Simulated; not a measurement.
**Field-gradient calculation of Re**

The run: field-gradient calculation of Re (P-1, 3 atoms in the cell). Method and program: DFT, PBE, PAW with the program's default frozen-core files, scalar-relativistic, no spin polarisation.

The structure derives from a Materials Project entry. It belongs to a series of runs on one base structure; here: equal xy, yz and zx shear strains of -3 %, PAW files. Figures and captions count atoms from 1; the log counts them from 0 in places.

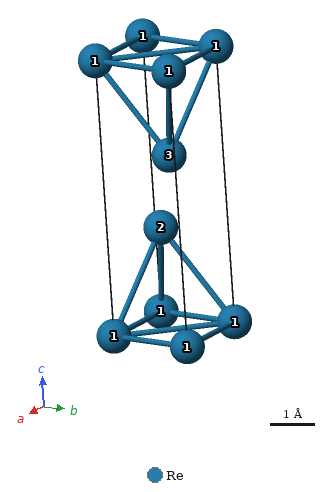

Figure 1. The structure (ball-and-stick view of the reduced cell, seen slightly off an axis; atoms are numbered from 1 in the order of the input). Near neighbours in the crystal (not all of them lie inside the picture): Re has 12 Re at 2.68 to 2.80 Å.

## The input
```yaml
crystal:
  lattice:
    - [1.271458905, 0.677770436, 6.6658641151]
    - [-1.4963873998, 0.7192881305, 6.7073818097]
    - [-0.0765088692, -1.6984959305, 6.7225783406]
  atoms:
    - { symbol: Re, position: [0.0, 0.0, 0.0] }
    - { symbol: Re, position: [0.22217388, 0.22217388, 0.22217388] }
    - { symbol: Re, position: [0.77782612, 0.77782612, 0.77782612] }
kpoints:
  mp_grid: { grid: [15, 15, 15] }
scf:
  occupations: { method: fermi_dirac, width: 0.05 }
hamiltonian:
  xc: pbe
  pseudopotentials: { kind: paw }
output:
  forces: true
  stress: true
  eigenvalues: true
  efg: { contact_densities: true }
```

Run on 1 thread of Intel Xeon (Sapphire Rapids), 64 GiB of memory available, shared host.

Launch command:
```bash
dft run input.yaml --threads 1 --pin off --max-ram 6144MiB --backend cpu --events-out ev --progress --plain --runs-dir out
```

## The program's output
```
basis.fft_grid_basis auto: the FFT boxes are laid along the combinations [[1, 0, -1], [-1, 1, 0], [1, 0, 0]] of the cell's own vectors, 2.733, 2.768 and 6.820 Å long. The dense box has 20×20×48 points. Along the cell's own vectors, as sized, it would have 48×48×48, 5.76 times as many. basis.fft_grid_basis: typed keeps the cell's own vectors: state it where this run's energies or levels are differenced outside the engine with another run's, or held beside a run that keeps those vectors.
Re: output.efg is read without spin–orbit coupling, which moves field gradients at and beside such atoms by some per cent and up to a factor of two; PAW files take it under magnetization.noncollinear and magnetization.spin_orbit
Engine: dft, x86_64-unknown-linux-gnu
Pseudopotentials: kind: paw
Pseudopotential: Re, paw, valence charge 15, recommended cutoff 420 eV (normal), Re.paw
Functional definition: PBE
  parameter kappa = 0.804
  parameter beta = 0.06672455060314922
  exchange = pbe_x(kappa = kappa, mu = beta*pi^2/3)
  correlation = pbe_c(beta = beta)
Crystal: 3 atoms, lattice volume = 44.412 Å³
Basis set: ecut = 420 eV, 873 PW (Γ), FFT grids on a1−a3, −a1+a2, a1, exchange–correlation on 40×40×96 points (8 copies of the dense FFT grid, shifted against one another)
Bands: 27, of which v1, the nominal top of the filled ones, is band 23 counted from 1 (22 counted from 0)
Symmetry: 2 space group operations
Space group: P-1 (ITA 2), of the structure as read, at distance tolerance 3.5e-5 Å
k-points: 1688 of 3375
Non-local potential: Re, projectors of the file, l = 0: 3, l = 1: 2, l = 2: 2, l = 3: 1
PAW form: soft (Blöchl's): semilocal exchange-correlation on the pseudo side does not see the compensation charge
PAW one-centre angular grid: Re, 590 points (default); XC on 64 Gauss nodes
Initial density: superposition of atomic densities (neutral atoms: chi_scale 0, normalization atom), corrected by the library's trained network
Initial wavefunctions: pseudopotential atomic-orbital guess
Functional: x = pbe(κ = 0.804, μ = 0.2195149727645171), c = pbe(β = 0.06672455060314922)
SCF iter   1: F=—  HF=-32604.131671 eV  |F-HF|=—  |Δ(HF+E_count)|=         —  Δρ=7.79e-3  dr2=9.20e-3  ethr=1.77e-3  ⟨swp⟩=5.7  Hψ=174885  notcnv=0
preconditioner: auto → Kerker (q_TF=auto, 2.734 Å⁻¹)  [metal: Δε(μ)=0.002 eV  Ē_g=5.465 eV  σ=0.050 eV  W_gap=0.01  n_scr=16 (ndim 8)  ℏωp=25.5 eV  f_vac=0.000  D(μ)=2.53/eV (n_scr^D=30)]
SCF iter   2: F=—  HF=-32604.134728 eV  |F-HF|=—  |Δ(HF+E_count)|=   3.06e-3  Δρ=4.51e-3  dr2=3.31e-3  ethr=2.05e-5  ⟨swp⟩=1.7  Hψ=66307  notcnv=0
SCF iter   3: F=—  HF=-32604.135917 eV  |F-HF|=—  |Δ(HF+E_count)|=   1.19e-3  Δρ=3.55e-4  dr2=3.85e-5  ethr=7.35e-6  ⟨swp⟩=2.2  Hψ=67548  notcnv=0
SCF iter   4: F=—  HF=-32604.135932 eV  |F-HF|=—  |Δ(HF+E_count)|=   1.52e-5  Δρ=5.55e-5  dr2=8.33e-7  ethr=8.56e-8  ⟨swp⟩=2.4  Hψ=74831  notcnv=0
iter 5 did not close the SCF: its close was put off for the readings that it lacked (scf_convergence_deferred on its scf_iter line)
SCF iter   5: F=-32604.135932 eV  HF=-32604.135932 eV  |F-HF|=1.94e-8  |Δ(HF+E_count)|=   2.86e-8  Δρ=1.73e-5  dr2=8.33e-8  ethr=1.85e-9  ⟨swp⟩=1.7  Hψ=61711  notcnv=0
SCF iter   6: F=-32604.135932 eV  HF=-32604.135932 eV  |F-HF|=2.18e-10  |Δ(HF+E_count)|=   3.93e-9  Δρ=1.98e-6  dr2=1.29e-9  ethr=1.85e-10  ⟨swp⟩=2.2  Hψ=158949  notcnv=0
SCF 1 converged in 6 iterations: F = -32604.135932 eV  dr2 = 1.29e-9
  greatest PAW one-centre occupation: 1.000 electrons in one spin orbital (limit 2), on the Re atom at site 0 (counted from 0), in its partial waves of l = 0
```

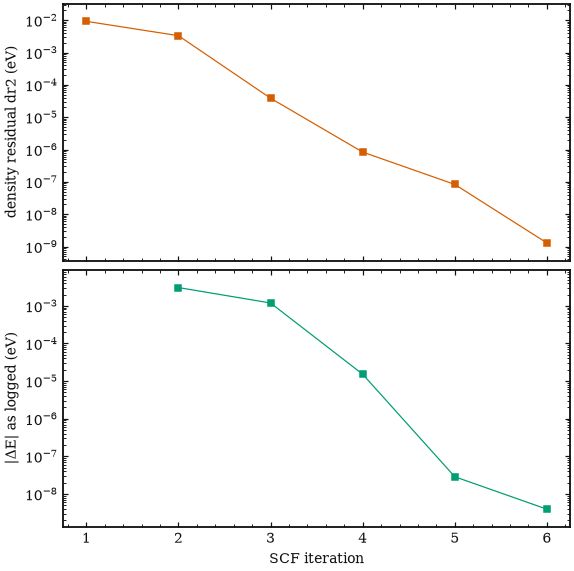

Figure 2. Convergence of the self-consistent field: density residual dr2 and size of the energy change against the SCF iteration. The residual falls at every step.

```
SCF converged after 6 iterations
Free energy (F): -32604.135932 eV
Harris-Foulkes:  -32604.135932 eV  (|F-HF|=2.18e-10)
Internal energy: -32604.115139 eV  (E = F + TS)
E sigma→0 (E₀):  -32604.125535 eV
Entropy (-TS):   -0.020794 eV (-6.931 meV/atom)
Fermi energy:    23.935750 eV
--- Per-component energies (eV) ---
  E_band       = -221.688278
  E_kinetic    = 1623.784950
  E_local      = -2289.591595  (includes V_loc(G=0)·N_el)
  E_nonlocal   = 145.304604
  E_hartree    = 820.922610
  E_xc         = -1212.275130
  E_vxc        = -912.682337  (∫ρ·V_xc dr)
  E_paw        = -25976.927020  (= ΣΔE_a)
  E_vpaw       = -430.349615  (= ΣTr[D̂ρ^β])
  E_aug_tail   = -0.000230  (compensation charges beyond the density's cutoff)
  E_ewald      = -5715.333327
  E_smearing   = -0.020794  (= −TS)
  E_closure    = 0.000000  (closes the sum)
  Σ components = -32604.135932   (vs F -32604.135932, Δ=0.00e0)
--- Forces (eV/Å), atoms counted from 1 ---
  atom   1  Re     0.00000000     0.00000000     0.00000000
  atom   2  Re    -0.13142835    -0.00020932    -0.03436696
  atom   3  Re     0.13142835     0.00020932     0.03436696
  max |Σ_I F_I| component: 0.00e0 eV/Å
--- Stress (GPa, compression-positive) ---
        4.572095       5.816862       5.230151
        5.816862       4.614938       4.892030
        5.230151       4.892030       4.163836
  P = ⅓ Tr σ = 4.4503 GPa (44.503 kbar)
--- PAW observables at the nuclei: V_zz in 10²¹ V/m², potentials from the cell's mean, atoms counted from 1 ---
  atom   1  Re V_zz =    -9.578154   η = 0.8492   by run symmetry: allowed
            electrostatic potential = -15143.904345 V   contact ρ = 9543542.242527 e/Å³
  atom   2  Re V_zz =    -3.057649   η = 0.8192   by run symmetry: allowed
            electrostatic potential = -15143.972254 V   contact ρ = 9543538.652298 e/Å³
  atom   3  Re V_zz =    -3.057649   η = 0.8192   by run symmetry: allowed
            electrostatic potential = -15143.972254 V   contact ρ = 9543538.652298 e/Å³
--- Band table (eV; the first three rows and the last of 1688) ---
  k-point 0: bands = ["-55.9761", "-55.8771", "-55.8416", "-18.2014", "-18.1612", "-17.4582", "-17.4048", "-17.3940", "-17.3211", "-17.2765", "-17.2656", "-17.1786", "14.0008", "17.0671", "17.1215", "21.6811", "22.0294", "22.0593", "22.0958", "22.1277", "22.4413", "22.4797", "22.7303", "23.1213", "24.3727", "24.5987", "26.3722"]
  k-point 1: bands = ["-55.9722", "-55.8742", "-55.8391", "-18.1977", "-18.1520", "-17.4799", "-17.4352", "-17.4095", "-17.3461", "-17.3026", "-17.2783", "-17.1918", "14.1851", "17.2378", "17.3101", "21.4945", "21.6628", "21.8134", "22.0161", "22.2627", "22.5059", "22.6414", "22.8274", "23.2159", "24.2644", "24.4514", "26.4401"]
  k-point 2: bands = ["-55.9610", "-55.8658", "-55.8321", "-18.1856", "-18.1329", "-17.5719", "-17.4885", "-17.4664", "-17.4139", "-17.3881", "-17.2961", "-17.2174", "14.7130", "17.6949", "17.8349", "20.7730", "21.0632", "21.4719", "21.9012", "22.4729", "22.6866", "22.8447", "23.1089", "23.3723", "24.1077", "24.1959", "26.5762"]
  k-point 1687: bands = ["-55.8735", "-55.8083", "-55.7803", "-18.3956", "-18.3701", "-18.2011", "-17.8189", "-17.7186", "-17.6451", "-17.6344", "-17.4587", "-17.4351", "17.2993", "17.9279", "18.2782", "19.1246", "19.2254", "21.6251", "21.7163", "22.6087", "24.0145", "25.2511", "25.3848", "25.9725", "27.7076", "27.9839", "28.1569"]
```

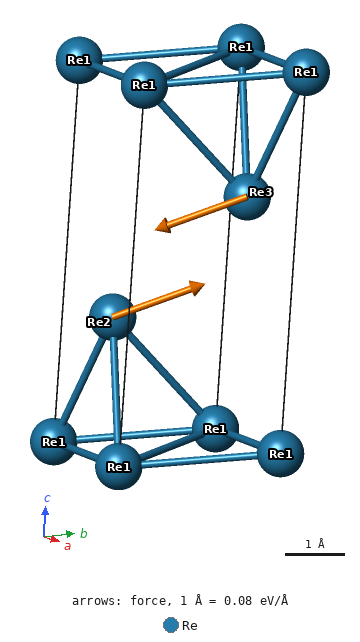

Figure 3. Forces on the atoms as orange arrows (ball-and-stick view of the reduced cell, seen slightly off an axis; atoms are numbered from 1 in the order of the input). The largest act on Re2, Re3 (0.14 eV/Å). The geometry is not a stationary point of this energy.

## Key numbers

- outcome: converged
- space group (tolerance 0.01 Å): P-1 (2)
- electrons treated: 45
- free energy: −32604.1359 eV
- Fermi energy: 23.936 eV
- pressure: 4.45 GPa
- field gradient V_zz (10²¹ V/m²): Re −9.58, Re −3.06, Re −3.06
- largest force (length of the vector): 0.136 eV/Å
- wall time: 54 s
- peak memory: 1.6 GiB

## Remarks

The program warns: the field gradients leave out spin–orbit coupling. Spin–orbit coupling is left out, which matters for Re.
